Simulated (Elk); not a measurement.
# YS: a single-point run

Wanted: a converged single-point run for YS, and a check of what comes out.

Computed with Elk 11.2.3 with local patches (DFT, PBEsol, all-electron APW+lo, Dirac cores, scalar-relativistic bands with second-variational spin-orbit coupling, unless a step's input says otherwise).

3 further runs of the same task are left out: 2 for a known fault of the program, 1 that didn't finish.

## 1. The system as given

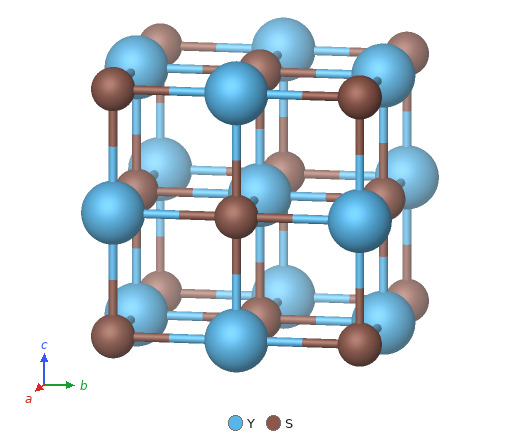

The starting structure, seen slightly off an axis (yttrium blue, sulfur brown). Atoms on the faces are drawn again on the opposite ones. The cell drawn here is the conventional one.

Coordinates:

```
Y S
1.0
     0.00000    2.79885    2.79885
     2.79885    0.00000    2.79885
     2.79885    2.79885    0.00000
Y S
1 1
Direct
  0.50000 0.50000 0.50000
  0.00000 0.00000 0.00000
```

## 2. The calculation

elk.in

```
tasks
  0
  110
  115
  10
  21

xctype
  22

rgkmax
  15

gmaxvr
  16

lmaxapw
  8

lmaxo
  6

lmaxi
  3

nrmtscf
  1.5

nempty
  4

epspot
  1e-06

epsengy
  1e-05

maxscl
  60

swidth
  0.002

stype
  3

lradstp
  4

mixtype
  3

hmaxvr
  4

tforce
  .true.

spinorb
  .true.

sppath
  './'

avec
  0.00000000000 5.28905762772 5.28905762772
  5.28905762772 0.00000000000 5.28905762772
  5.28905762772 5.28905762772 0.00000000000

atoms
  2
  'Y.in'
  1
  0.500000000000 0.500000000000 0.500000000000   0.000 0.000 0.000
  'S.in'
  1
  0.000000000000 0.000000000000 0.000000000000   0.000 0.000 0.000

ngridk
  7 7 7

wplot
  120 100 1
  -0.55 0.3

plot1d
  8 30
  0.0000000000 0.0000000000 0.0000000000
  0.5000000000 0.0000000000 0.5000000000
  0.6250000000 0.2500000000 0.6250000000
  0.3750000000 0.3750000000 0.7500000000
  0.0000000000 0.0000000000 0.0000000000
  0.5000000000 0.5000000000 0.5000000000
  0.5000000000 0.2500000000 0.7500000000
  0.5000000000 0.0000000000 0.5000000000
```

Elk's species files are used as shipped, but for the radius rmt:

```
Y.in: 0.320256E-06    2.0800    59.8285    600    : rminsp, rmt, rmaxsp, nrmt
S.in: 0.500000E-06    1.7600    35.5775    400    : rminsp, rmt, rmaxsp, nrmt
```

Command:

```bash
> OMP_NUM_THREADS=1 elk
```

Standard output:

```text

```

INFO.OUT:

```text
┌─────────────────────────┐
│ Elk code version 11.2.3 │
└─────────────────────────┘

All units are atomic (Hartree, Bohr, etc.)

┌─────────────────────────────────────────────────┐
│ Ground-state run starting from atomic densities │
└─────────────────────────────────────────────────┘

Lattice vectors :
   0.000000000       5.289057628       5.289057628
   5.289057628       0.000000000       5.289057628
   5.289057628       5.289057628       0.000000000

Reciprocal lattice vectors :
 -0.5939796604      0.5939796604      0.5939796604
  0.5939796604     -0.5939796604      0.5939796604
  0.5939796604      0.5939796604     -0.5939796604

Unit cell volume      :    295.9135775
Brillouin zone volume :   0.8382522205

Muffin-tin inner radius fraction :   0.1000000000E-01

Nuclei treated as point charges

Species : 1 (Y)
 parameters loaded from : Y.in
 name : yttrium
 nuclear charge    :   -39.00000000
 electronic charge :    39.00000000
 atomic mass :    162065.4503
 muffin-tin radius :    2.080000000
 number of radial points in muffin-tin :    897
 inner part over the whole radius :   0.9376513926E-02
 number on inner part of muffin-tin    :    637
 approximate nuclear radius :   0.8135895711E-04
 number of mesh points to nuclear radius :    332
 atomic positions (lattice), magnetic fields (Cartesian) :
  1 :   0.00000000  0.00000000  0.00000000    0.00000000  0.00000000  0.00000000

Species : 2 (S)
 parameters loaded from : S.in
 name : sulphur
 nuclear charge    :   -16.00000000
 electronic charge :    16.00000000
 atomic mass :    58450.91931
 muffin-tin radius :    1.760000000
 number of radial points in muffin-tin :    597
 inner part over the whole radius :   0.9325547074E-02
 number on inner part of muffin-tin    :    417
 approximate nuclear radius :   0.6195814986E-04
 number of mesh points to nuclear radius :    202
 atomic positions (lattice), magnetic fields (Cartesian) :
  1 :   0.50000000  0.50000000  0.50000000    0.00000000  0.00000000  0.00000000

Total number of atoms per unit cell :    2
Total muffin-tin volume :    60.53090035
 ratio of muffin-tin to unit cell volume :   0.2045560087

Spin treatment :
 spin-polarised
 spin-orbit coupling
 global magnetic field (Cartesian) :    0.000000000       0.000000000       0.000000000
 non-collinear magnetisation

Number of Bravais lattice symmetries :   48
Number of crystal symmetries         :   48
Crystal has inversion symmetry
Real symmetric eigensolver will be used

k-point grid :      7     7     7
k-point offset :    0.000000000       0.000000000       0.000000000
k-point set is reduced with full crystal symmetry group
Total number of k-points :       20

Muffin-tin radius times maximum |G+k| :    15.00000000
 using average radius
Maximum |G+k| for APW functions       :    7.812500000
Maximum (1/2)|G+k|²                   :    30.51757812
Maximum |G| for potential and density :    16.00000000
Constant for pseudocharge density :    8
 order of it for each species :   15  15
 order of it for pair densities of each species (exact exchange by exxq0 0: 15) :   15  15
Radial integration step length :    4

G-vector grid sizes :     40    40    40
Number of G-vectors :    20395

Maximum angular momentum used for
 APW functions            :    8
 outer part of muffin-tin :    6
 inner part of muffin-tin :    3

Total nuclear charge    :   -55.00000000
Total core charge       :    38.00000000
Total valence charge    :    17.00000000
Total excess charge     :    0.000000000
Total electronic charge :    55.00000000

Effective Wigner radius, rₛ :    1.087020826

Number of empty states         :      8
Total number of valence states :     34
Total number of core states    :     38

Third-order local-orbitals added for an l without core states : T
Total number of local-orbitals :     18

Exchange-correlation functional :     22     0     0
 PBEsol, Phys. Rev. Lett. 100, 136406 (2008)
 gradient requirement :    1
 generalised gradient approximation (GGA)

Smearing type :    3
 Fermi-Dirac
Smearing width :   0.2000000000E-02
Effective electronic temperature (K) :    631.5500496

Mixing type :    3
 Broyden mixing, J. Phys. A: Math. Gen. 17, L317 (1984)

Kohn-Sham potential initialised from atomic data

┌──────────────────────────────┐
│ Self-consistent loop started │
└──────────────────────────────┘

[... loops 1 to 8 left out ...]

┌─────────────────┐
│ Loop number : 9 │
└─────────────────┘
```

It took 7 min on 1 thread of Intel Xeon Platinum 8488C (Sapphire Rapids), shared host.

## 3. Reading the log

The job was cancelled at its limit on wall time. It gives no final result.

The cutoff is far higher than useful.

Remedy: use a moderate cutoff.

## 4. Outcome

| quantity | value |
| --- | --- |
| ending | out of time, 8 SCF cycles |
| cause | basis too large |

What this shows: No usable result came of this input.
